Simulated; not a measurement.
# ZrS₂: what the fields show

Input

```
crystal:
  lattice:
    - [3.6913825498, 0.0, 0.0]
    - [-1.8456912749, 3.1968310632, 0.0]
    - [0.0, 0.0, 6.04107701]
  atoms:
    - { symbol: Zr, position: [0.0, 0.0, 0.0] }
    - { symbol: S, position: [0.3333333333, 0.6666666667, 0.23790997] }
    - { symbol: S, position: [0.6666666667, 0.3333333333, 0.76209003] }
hamiltonian:
  xc: pbe
  pseudopotentials: { kind: paw }
kpoints:
  mp_grid: { grid: [8, 8, 5] }
scf:
  occupations: { method: gaussian, width: 0.018 }
output:
  forces: true
  stress: true
  eigenvalues: true
  write_density: true
  write_potential: true
  elf: true
  volumetric_format: npy
```

Launched as:

```sh
dft run input.yaml --threads 2 --pin off --max-ram 5632MiB --backend cpu --events-out ev --progress --plain --runs-dir out
```

Below, planes, directions and counts refer to the conventional cell (a = 3.69 Å, b = 3.69 Å, c = 6.04 Å, α = 90.00°, β = 90.00°, γ = 120.00°).

Space group P-3m1; a structure from a database of computed crystals, not necessarily the ambient phase.

Computed with Kohn-Sham DFT of a periodic cell, PBE, built-in PAW.

In a PAW calculation such maps are meaningful between the atoms, not at the nuclei.

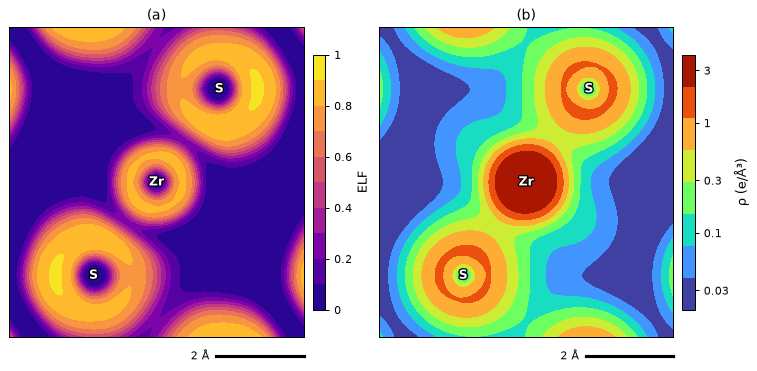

Figure 1. (a) ELF; (b) valence electron density on the (110) plane of the conventional cell.

### Read the bonding off the picture.

The plane passes through Zr and S nuclei.
Zr–S (2.57 Å): ρ is about 0.43 e/Å³ halfway; the ELF peaks at about 0.85 in the valence shell of S, 0.8 Å from its nucleus, and is about 0.40 at the midpoint.
Between the atoms the lowest density in this plane is 0.008 e/Å³.
The features right at Zr lie inside the PAW spheres, where the map follows smoothed inner orbitals and isn't to be read closely.

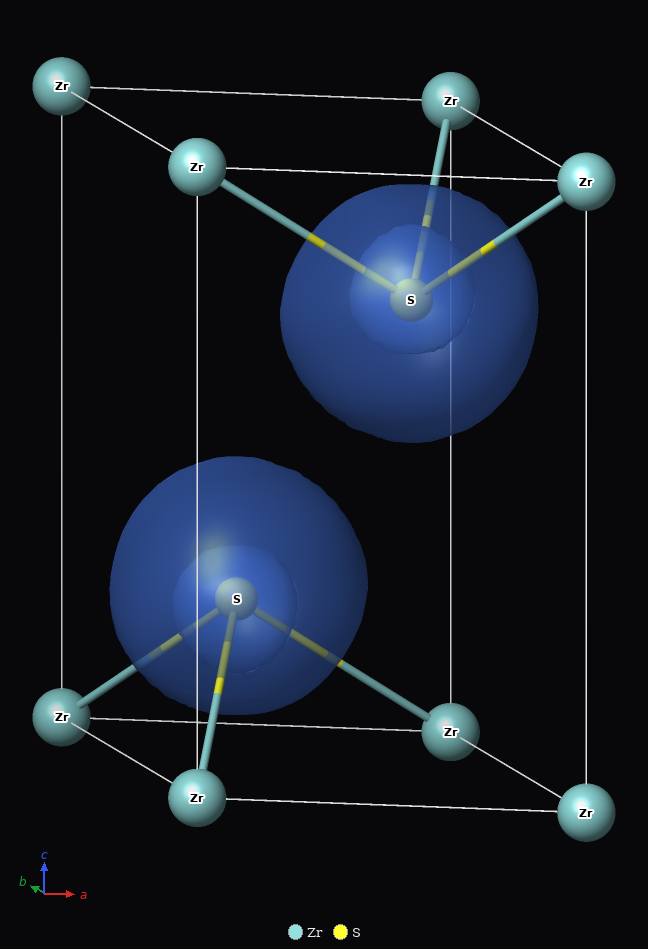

Figure 2. Isosurface of the ELF at 0.75 (blue), seen slightly off an axis. Only the valence region is drawn (cores and ρ < 0.01 e/Å³ removed). Sticks mark near contacts.

### Where are the electrons localised?

At this value the surface marks out two regions wrapped around S (the valence shell of each), counted in one cell of 3 atoms. Regions shared between cells count once.

### Does the calculation make it a metal, or give it a gap?

It is gapped, with a Kohn–Sham gap of 1.1 eV on the k-point mesh (the band edges may lie off the mesh, which would make the gap smaller).

The PBE single point behind this (3 atoms in its input) took 5.7 s (wall time) on 2 threads of Intel Xeon at 2.5 GHz (Skylake/Cascade Lake), with a peak memory of 0.39 GiB. The host was shared with other jobs. The program was a development build.
